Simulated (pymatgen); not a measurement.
# X-ray and neutron powder patterns of Li₃SbS₄

Li₃SbS₄ (space group P4̄3m, No. 215); a = 6.162 Å (computed by DFT). The two patterns below are simulations from the same structure, for X-rays of 1.39222 Å and neutrons of 1.494 Å (without magnetic scattering). The axis d doesn’t depend on the wavelength, so lines of the same planes stand at the same place.

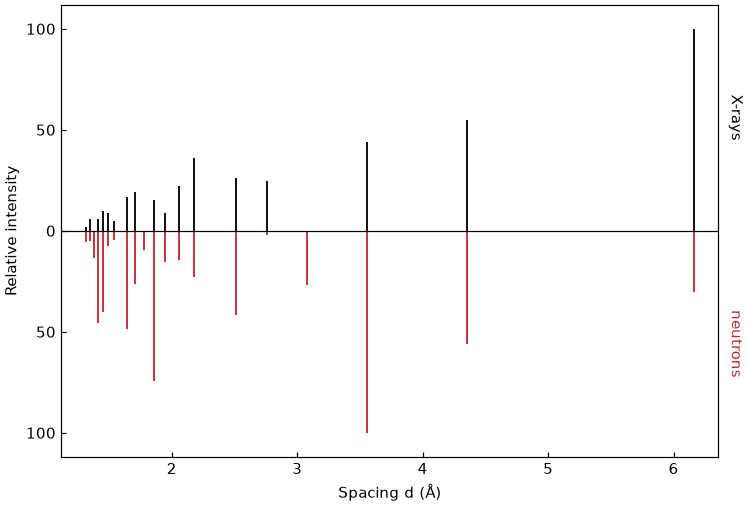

In the range that both cover, (100) (d = 6.162 Å) is the strongest line with X-rays and (111) (d = 3.558 Å) with neutrons. (311) goes from 15 % with X-rays to 74 % with neutrons. (100) goes from 100 % with X-rays to 30 % with neutrons. X-rays scatter from electrons, so Sb with 51 of them outweighs Li with 3, and the atoms' scattering falls off towards small d. Neutrons scatter from nuclei, without such a fall-off, and with scattering lengths that have nothing to do with the number of electrons: 5.6 fm for Sb, 2.8 fm for S and −1.9 fm for Li. The negative sign of Li means a phase opposite to that of the other nuclei. The X-ray pattern was computed with B factors of 0.3 to 0.6 Å², the neutron pattern with the atoms at rest. Both patterns are scaled to their strongest line in the range shown; lines under about 1 % are missing. Whether Li₃SbS₄ takes this structure at room conditions isn't tested here.

Measured cost of the runs behind these results (pymatgen, Li3SbS4), all on 1 thread of AMD EPYC 9R45 (Zen 5), shared host:

| run | wall time |
| --- | --- |
| X-ray powder pattern | 1.3 s |
| neutron powder pattern | 1.3 s |
